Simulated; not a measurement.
## Vibrations at H_i in BaWO4 (I4_1/a)

Which modes are local to H_i in BaWO4 (I4_1/a), and how do they shift with mass?

Program: an electronic-structure code. Level of theory: plane-wave PAW DFT, PBEsol; finite-displacement force constants among the atoms nearest to a defect, the others at rest. Results are calculated unless marked as measured.

**1. The starting structure**

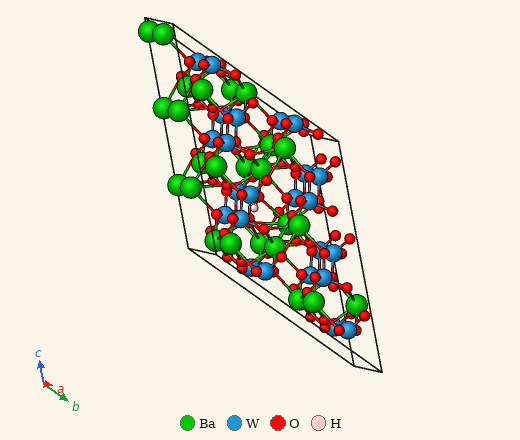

The cell as given, slightly off an axis (barium green, tungsten blue, oxygen red, hydrogen pink). Bonds to atoms that aren't drawn are left out. Some periodic images of atoms are drawn too.

The cell holds 145 atoms: 24 Ba, 24 W, 96 O and 1 H. Cell: a = 14.847 Å, b = 14.847 Å, c = 22.271 Å, α = 135.6°, β = 135.6°, γ = 64.6°. It derives from BaWO4 (space group I4_1/a). Nearest the centre at fractional (0.216, 0.743, 0.555): O56 at 0.89 Å, H145 at 1.12 Å, Ba62 at 2.18 Å, O130 at 2.31 Å, O57 at 2.57 Å, Ba49 at 2.67 Å, W51 at 2.76 Å, O71 at 2.96 Å. The cell carries charge +1.

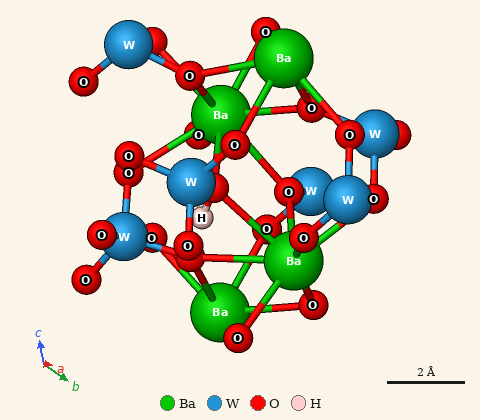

The atoms within 5 Å of the centre.

The cell's shortest repeat is 13.4 Å.

**2. Vibrational modes, charge +1**

Displacing only the atoms next to the defect is far cheaper than the whole cell and serves for modes that stay there; each atom costs up to six self-consistent solves.

The 7 atoms nearest to the defect's light atom are displaced in turn, the others stay at rest.

phon.qp1/input.yaml reads:

```yaml
crystal:
  lattice:
    - [-5.60630876, 5.60630876, 12.55308804]
    - [5.60630876, -5.60630876, 12.55308804]
    - [8.40946314, 8.40946314, -18.82963206]
  atoms:
    - { symbol: Ba, position: [0.12393951803, 0.36834981689, 0.1624597236] }
    - { symbol: Ba, position: [0.25039696167, 0.25026309112, 0.00032912101] }
[... 6 atom lines left out ...]
    - { symbol: O, position: [0.10722331591, 0.41232012069, 0.29878044998] }
[... 8 atom lines left out ...]
    - { symbol: O, position: [0.34509808196, 0.3958325968, 0.54607548925] }
[... 4 atom lines left out ...]
    - { symbol: O, position: [0.39882233769, 0.46839116723, 0.46340046048] }
[... 3 atom lines left out ...]
    - { symbol: W, position: [0.37605161271, 0.12601799212, 0.83416015736] }
    - { symbol: W, position: [6.458957e-05, 0.00042843773, 0.66641497634] }
[... 3 atom lines left out ...]
    - { symbol: O, position: [0.27176743186, 0.20094435757, 0.86784281062] }
[... 3 atom lines left out ...]
    - { symbol: O, position: [0.30150564461, 0.10491630434, 0.71600018099] }
[... 6 atom lines left out ...]
    - { symbol: O, position: [0.03565210966, 0.73131629839, 0.29156712069] }
[... 5 atom lines left out ...]
    - { symbol: Ba, position: [0.12030486895, 0.89863944657, 0.50532551059] }
[... 1 atom line left out ...]
    - { symbol: W, position: [0.37344804672, 0.62228584668, 0.49826624053] }
    - { symbol: W, position: [0.00274537484, 0.48841896425, 0.33199266109] }
    - { symbol: O, position: [0.07701887513, 0.51849409672, 0.45347173074] }
    - { symbol: O, position: [0.34294596776, 0.89506335554, 0.54647039758] }
    - { symbol: O, position: [0.03146135846, 0.72950745725, 0.62162470964] }
    - { symbol: O, position: [0.2562322187, 0.70112216492, 0.52644089425] }
    - { symbol: O, position: [0.1018031338, 0.92403455481, 0.62962256274] }
[... 2 atom lines left out ...]
    - { symbol: O, position: [0.30187000195, 0.59694298142, 0.38054679067] }
[... 1 atom line left out ...]
    - { symbol: Ba, position: [0.24987888138, 0.7566578163, 0.67363827867] }
[... 3 atom lines left out ...]
    - { symbol: O, position: [0.3454763255, 0.89690280451, 0.88259805325] }
[... 3 atom lines left out ...]
    - { symbol: O, position: [0.46714245804, 0.6544868326, 0.69078792682] }
    - { symbol: O, position: [0.39850608407, 0.9692481485, 0.79747510069] }
    - { symbol: O, position: [0.30123949238, 0.60372846649, 0.71562226421] }
[... 5 atom lines left out ...]
    - { symbol: O, position: [0.8405934631, 0.3995411317, 0.21204273251] }
[... 4 atom lines left out ...]
    - { symbol: O, position: [0.905614178, 0.47048536929, 0.13723738877] }
[... 16 atom lines left out ...]
    - { symbol: W, position: [0.49831896798, -3.243443e-05, 0.66625196229] }
    - { symbol: O, position: [0.57442113459, 0.02297734907, 0.78554486093] }
[... 20 atom lines left out ...]
    - { symbol: Ba, position: [0.75114728453, 0.74982146524, 0.33511025022] }
[... 3 atom lines left out ...]
    - { symbol: O, position: [0.84509455204, 0.89604865102, 0.54725710411] }
    - { symbol: O, position: [0.52470690867, 0.7280866232, 0.61760967975] }
[... 2 atom lines left out ...]
    - { symbol: O, position: [1.00855594201, 0.65098066862, 0.38153776435] }
    - { symbol: O, position: [0.89485848566, 0.97074659902, 0.46363359459] }
    - { symbol: O, position: [0.80374587282, 0.59982519605, 0.38153362759] }
    - { symbol: Ba, position: [0.62710518314, 0.87784482228, 0.83733108242] }
[... 2 atom lines left out ...]
    - { symbol: W, position: [0.49791056257, 0.50314217085, 0.66511339846] }
[... 8 atom lines left out ...]
    - { symbol: H, position: [0.15494455314, 0.67354857786, 0.4610727099] }
  host:
    repeats: [2, 2, 3]
    atoms:
      - { symbol: Ba, position: [0.25, 0.75, 0.5] }
      - { symbol: Ba, position: [0.5, 0.5, 0.0] }
      # ... 10 more atoms of the perfect host
total_charge: 1
basis:
  ecutwfc: 420
  xc_grid: 2
hamiltonian:
  xc: pbesol
kpoints:
  mp_grid: { grid: [1, 1, 1] }
scf:
  occupations: { method: fermi_dirac, width: 0.01 }
  max_iter: 100
output: {}
checkpoint:
  read: "../qp1.relax_smeared.run"
  write: "../phon.qp1.run"
  compress: false
  write_wavefunctions: false
  write_every: 100000
phonons:
  supercell: [1, 1, 1]
  displaced_sites: [8, 48, 50, 51, 55, 129, 144]
```

Command:

```console
dft run input.yaml --threads 4 --pin off --max-ram 15073MiB --backend cpu --events-out ev --progress --plain --runs-dir out
```

Numbers of over 12 decimals in the logs are rounded to 6 here.

The log of the run:

```text
[... repeated set-up lines and file paths are left out, and long positions are rounded to six places ...]
Engine: dft, aarch64-unknown-linux-gnu
Pseudopotentials: kind: paw
Pseudopotential: Ba, paw, valence charge 10, recommended cutoff 420 eV (normal), Ba.paw
Pseudopotential: W, paw, valence charge 14, recommended cutoff 420 eV (normal), W.paw
Pseudopotential: O, paw, valence charge 6, recommended cutoff 420 eV (normal), O.paw
Pseudopotential: H, paw, valence charge 1, recommended cutoff 420 eV (normal), H.paw
Functional definition: PBEsol
  exchange = pbesol_x
  correlation = pbesol_c
Crystal: 145 atoms, lattice volume = 2367.314 Å³
Basis set: ecut = 420 eV, 46293 PW (Γ), exchange–correlation on 200×200×300 points (8 copies of the dense FFT grid, shifted against one another)
Bands: 721, of which v1, the nominal top of the filled ones, is band 576 counted from 1 (575 counted from 0)
Symmetry: 1 space group operations
k-points: 1
Non-local potential: Ba, projectors of the file, l = 0: 3, l = 1: 2, l = 2: 2, l = 3: 2
Non-local potential: W, projectors of the file, l = 0: 3, l = 1: 2, l = 2: 2, l = 3: 1
Non-local potential: O, projectors of the file, l = 0: 2, l = 1: 2, l = 2: 1
Non-local potential: H, projectors of the file, l = 0: 2, l = 1: 1
PAW form: soft (Blöchl's): semilocal exchange-correlation on the pseudo side does not see the compensation charge
PAW frozen core: Ba, regenerated for the run's functional, and the local potential with it (the file was generated under x = pbe(κ = 0.804, μ = 0.219515), c = pbe(β = 0.066725))
PAW frozen core: W, regenerated for the run's functional, and the local potential with it (the file was generated under x = pbe(κ = 0.804, μ = 0.219515), c = pbe(β = 0.066725))
PAW frozen core: O, regenerated for the run's functional, and the local potential with it (the file was generated under x = pbe(κ = 0.804, μ = 0.219515), c = pbe(β = 0.066725))
PAW one-centre angular grid: Ba, 194 points (default); XC on 64 Gauss nodes
PAW one-centre angular grid: W, 590 points (default); XC on 64 Gauss nodes
PAW one-centre angular grid: O, 110 points (default); XC on 64 Gauss nodes
PAW one-centre angular grid: H, 110 points (default); XC on 64 Gauss nodes
Initial density: read from a saved state, or passed on in memory by an earlier SCF of this step, an earlier step, the calling program or the single point that the run made first
Initial wavefunctions: those read from a saved state, or passed on in memory by an earlier step or the calling program
Functional: x = pbesol(κ = 0.804, μ = 0.123457), c = pbesol(β = 0.046)
iter 1 solved again at ethr=5.23e-12 eV; its pass at ethr=3.10e-3 eV (dr2=6.03e-8 eV) is discarded
SCF iter   1: F=—  HF=-440867.852619 eV  |F-HF|=—  |Δ(HF+E_count)|=         —  Δρ=1.51e-6  dr2=6.04e-8  ethr=5.23e-12  ⟨swp⟩=2.0  Hψ=2027  notcnv=0
preconditioner: auto → Resta (q_TF=auto, 2.420 Å⁻¹)  ε∞=4.2  [insulator: Δε(μ)=4.205 eV  Ē_g=13.157 eV  σ=0.010 eV  W_gap=1.00  n_scr=550 (ndim 8)  ℏωp=23.6 eV  f_vac=0.051  D(μ)=0.00/eV (n_scr^D=0)  ε∞_Penn≈4.2]
SCF iter   2: F=—  HF=-440867.852619 eV  |F-HF|=—  |Δ(HF+E_count)|=   4.13e-9  Δρ=8.11e-7  dr2=1.83e-8  ethr=5.23e-12  ⟨swp⟩=2.0  Hψ=1177  notcnv=0
SCF iter   3: F=—  HF=-440867.852619 eV  |F-HF|=—  |Δ(HF+E_count)|=   1.05e-9  Δρ=3.20e-7  dr2=3.99e-9  ethr=1.59e-12  ⟨swp⟩=2.0  Hψ=1122  notcnv=0
SCF iter   4: F=—  HF=-440867.852619 eV  |F-HF|=—  |Δ(HF+E_count)|=   2.27e-9  Δρ=1.77e-7  dr2=7.20e-10  ethr=1.00e-12  ⟨swp⟩=2.0  Hψ=1196  notcnv=0
SCF iter   5: F=-440867.852619 eV  HF=-440867.852619 eV  |F-HF|=0.00e0  |Δ(HF+E_count)|=  1.75e-10  Δρ=3.15e-8  dr2=2.29e-11  ethr=1.00e-12  ⟨swp⟩=4.0  Hψ=3450  notcnv=0
SCF 1 converged in 5 iterations: F = -440867.852619 eV  dr2 = 2.29e-11
[...]
SCF 2 converged in 11 iterations: F = -440867.852426 eV  dr2 = 1.01e-12
[...]
SCF 8 converged in 10 iterations: F = -440867.852564 eV  dr2 = 4.08e-12
[...]
SCF 9 converged in 5 iterations: F = -440867.852552 eV  dr2 = 4.28e-12
[...]
SCF 10 converged in 10 iterations: F = -440867.852599 eV  dr2 = 1.48e-12
[...]
SCF 11 converged in 4 iterations: F = -440867.852586 eV  dr2 = 5.92e-12
[...]
SCF 12 converged in 11 iterations: F = -440867.852577 eV  dr2 = 3.74e-13
[...]
SCF 13 converged in 5 iterations: F = -440867.852555 eV  dr2 = 3.85e-12
[...]
SCF 14 converged in 10 iterations: F = -440867.852545 eV  dr2 = 5.46e-12
[...]
SCF 39 converged in 5 iterations: F = -440867.852406 eV  dr2 = 3.26e-12
[...]
SCF 40 converged in 11 iterations: F = -440867.852404 eV  dr2 = 1.38e-12
[...]
SCF 41 converged in 5 iterations: F = -440867.852418 eV  dr2 = 3.30e-12
[...]
SCF 42 converged in 11 iterations: F = -440867.852425 eV  dr2 = 1.43e-12
[...]
SCF 43 converged in 5 iterations: F = -440867.852450 eV  dr2 = 3.42e-12
SCF converged after 5 iterations
Free energy (F): -440867.852619 eV
Harris-Foulkes:  -440867.852619 eV  (|F-HF|=0.00e0)
Internal energy: -440867.852619 eV  (E = F + TS)
E sigma→0 (E₀):  -440867.852619 eV
Fermi energy:    8.223848 eV
--- Per-component energies (eV) ---
  E_band       = -8543.796197
  E_kinetic    = 31515.753478
  E_local      = -78925.241254  (includes V_loc(G=0)·N_el)
  E_nonlocal   = 6090.519125
  E_hartree    = 28993.196527
  E_xc         = -17315.284551
  E_vxc        = -17882.786044  (∫ρ·V_xc dr)
  E_paw        = -340436.194043  (= ΣΔE_a)
  E_vpaw       = -7328.666156  (= ΣTr[D̂ρ^β])
  E_aug_tail   = 0.231563  (compensation charges beyond the density's cutoff)
  E_ewald      = -70803.178511
  E_core_change = 12.345047  (= ΣΔE_core)
  E_smearing   = -0.000000  (= −TS)
  E_closure    = 0.000000  (closes the sum)
  E_deformation_potential = 16.067094  (in the stress; not in F)
  Σ components = -440867.852619   (vs F -440867.852619, Δ=0.00e0)
--- Forces (eV/Å), atoms counted from 1 ---
  atom   1  Ba    -0.00034394     0.00023341    -0.00023744
  atom   2  Ba    -0.00042926    -0.00004078     0.00038051
  [... 46 atoms left out ...]
  atom  49  Ba    -0.00138700    -0.00004646     0.00073368
  [... 1 atom left out ...]
  atom  51  W      0.00851767    -0.00297590    -0.00491658
  atom  52  W     -0.00166301     0.00353179    -0.00177591
  atom  53  O     -0.00211739    -0.00427162     0.00128726
  [... 2 atoms left out ...]
  atom  56  O     -0.00809046     0.00246807     0.00332368
  atom  57  O     -0.00032811    -0.00001376    -0.00011387
  [... 4 atoms left out ...]
  atom  62  Ba    -0.00034825     0.00042700     0.00040468
  [... 8 atoms left out ...]
  atom  71  O      0.00022015    -0.00004141    -0.00011068
  [... 58 atoms left out ...]
  atom 130  O      0.00237695     0.00264812     0.00440811
  [... 14 atoms left out ...]
  atom 145  H      0.00541572    -0.00533182    -0.00187342
  max |Σ_I F_I| component: 9.80e-7 eV/Å
--- Band table (eV) ---
  k-point 0: bands = ["-67.6772", "-67.2458", "-66.9495", "-66.9463", [... 713 left out ...] "13.7053", "13.7227", "13.7246", "13.7486"]
--- Phonons: 42 displaced members + reference (amplitude 0.0025 Å, Σ member SCF iterations 319) ---
  symmetry images taken by strict's conditions (phonons.symmetry_images: auto; settled by no image being taken that strict refuses)
  force constants formed among 7 of 145 sites (O 8, Ba 48, W 50, W 51, O 55, O 129, H 144); the other 138 at rest. The modes move the named sites alone.
  the frequencies, the zero-point energy and the sums are of the block with the acoustic sum rule laid on its rows. Row sums over every site: 1.9e-4 eV/Å² at the most
  transpose residual: 3.6e-4 eV/Å²
  largest component of a force at the reference: 8.5e-3 eV/Å on a named site, 4.3e-3 eV/Å on a site at rest
  frequencies among the named sites at Γ of the cell (cm⁻¹): 91.90 101.51 109.86 118.74 191.15 195.04 215.12 225.82 234.05 256.66 295.85 317.75 329.04 346.45 365.77 720.12 765.43 859.18 977.00 1175.97 2345.05
  unstable modes among the named sites: 0
  frequencies as built, with no sum rule (cm⁻¹): 91.90 101.50 109.86 118.74 191.15 195.03 215.12 225.82 234.05 256.66 295.85 317.75 329.04 346.45 365.77 720.12 765.43 859.18 977.00 1175.97 2345.04
  zero-point energy: 0.634642 eV/cell   skipped modes (ω ≤ 0): 0
  not written: the harmonic force-constant file, the file of eigenvectors (these modes' are written with the force constants), the density of states and the dispersion, which are of every site
```

Wall time 46 min (4 threads of Arm Neoverse V1, shared host); peak memory 4.8 GiB.

Frequencies (cm⁻¹): 92, 102, 110, 119, 191, 195, 215, 226, 234, 257, 296, 318, 329, 346, 366, 720, 765, 859, 977, 1176, 2345.

The highest modes, neighbours within 0.3 cm⁻¹ together, with the atoms that hold the largest share of the mass-weighted motion:

| mode (cm⁻¹) | modes | mostly on | share |
| --- | --- | --- | --- |
| 2345 | 1 | H145 | 0.92 |
| 1176 | 1 | H145 | 0.96 |
| 977 | 1 | H145 | 0.95 |
| 859 | 1 | O9 | 0.81 |
| 765 | 1 | O130 | 0.76 |
| 720 | 1 | O56 | 0.86 |
| 366 | 1 | 3 O atoms | 0.59 |
| 346 | 1 | 3 O atoms | 0.72 |
| 329 | 1 | W51 | 0.57 |
| 318 | 1 | W51 | 0.76 |
| 296 | 1 | 2 W atoms | 0.57 |
| 257 | 1 | 3 O atoms | 0.84 |

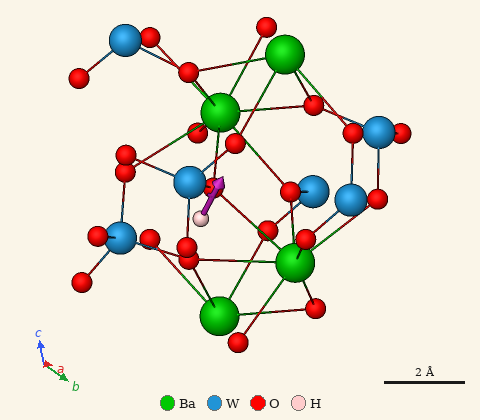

Displacements in the mode at 2345 cm⁻¹; arrows are exaggerated.

The same force constants with one atom's mass changed (harmonic; one of equivalent atoms and modes; a selection: the three modes with most weight on each atom were tried, and rows pass where the shift fits the atom's share). 0.113 u is the muon, whose zero-point motion makes the harmonic value poor.

| atom | mass (u) | new mass (u) | mode (cm⁻¹) | with the new mass (cm⁻¹) | old over new |
| --- | --- | --- | --- | --- | --- |
| H145 | 1.008 | 0.113 | 2345 | 6760 | 0.347 |
| H145 | 1.008 | 0.113 | 977 | 2865 | 0.341 |
| H145 | 1.008 | 2.014 | 2345 | 1723 | 1.361 |
| H145 | 1.008 | 2.014 | 1176 | 873 | 1.348 |
| H145 | 1.008 | 3.016 | 2345 | 1463 | 1.603 |
| H145 | 1.008 | 3.016 | 977 | 572 | 1.707 |
| O130 | 15.999 | 17.999 | 765 | 730 | 1.048 |
| O56 | 15.999 | 17.999 | 720 | 685 | 1.052 |
| O130 | 15.999 | 17.999 | 257 | 252 | 1.017 |
| O56 | 15.999 | 17.999 | 234 | 224 | 1.043 |
| O56 | 15.999 | 17.999 | 226 | 221 | 1.021 |
| O130 | 15.999 | 17.999 | 226 | 220 | 1.025 |

**3. Results**

| Quantity | Value |
| --- | --- |
| atoms displaced | 7 |
| highest modes | 2345, 1176, 977, 859 cm⁻¹ |
| highest mode lies on | H145, share 0.92 |

What this shows: The highest mode among the displaced atoms lies at 2345 cm⁻¹, with a share of 0.92 on H145. More than 3 % above the host's highest zone-centre mode (919 cm⁻¹, from a linear-response run of the host's unit cell, which may be at another functional or a lower cutoff, so it is good to some per cent) lie 2345 cm⁻¹ (H145), 1176 cm⁻¹ (H145), 977 cm⁻¹ (H145). A mode above the host's spectrum can't spread into the crystal, and holding atoms can only lower the highest mode, so that one is local unless the host has higher modes off the zone centre. In the relaxed cell the nearest neighbours of H145 are O56 at 1.05 Å, O130 at 1.50 Å and W52 at 2.38 Å. Deuterium moves the 2345 cm⁻¹ mode to 1723 cm⁻¹, a ratio of 1.361 against √2 = 1.414 for a hydrogen on a fixed wall. These values are harmonic: anharmonicity lowers a free stretch of hydrogen by some per cent, and for hydrogen in a short hydrogen bond or a bridge it is much larger. Limits: harmonic modes at zero temperature, the far atoms held, one cell of 145 atoms sampled at the zone centre, and PBEsol's own bond lengths, which move frequencies by a few per cent.

[Logs are printed without paths, hosts, clocks, repeated set-up lines and the standing remarks that a program may print on its own settings, such as how far it seeks lower states.]

[Hosts, paths, dates, database ids (printed as entryN), source tags and the programs' standing remarks are cut or masked in the printed files.]

[For some hosts the program warned that the k-mesh of the response run may be too coarse for force constants and the static dielectric constant; such warnings are not shown here.]
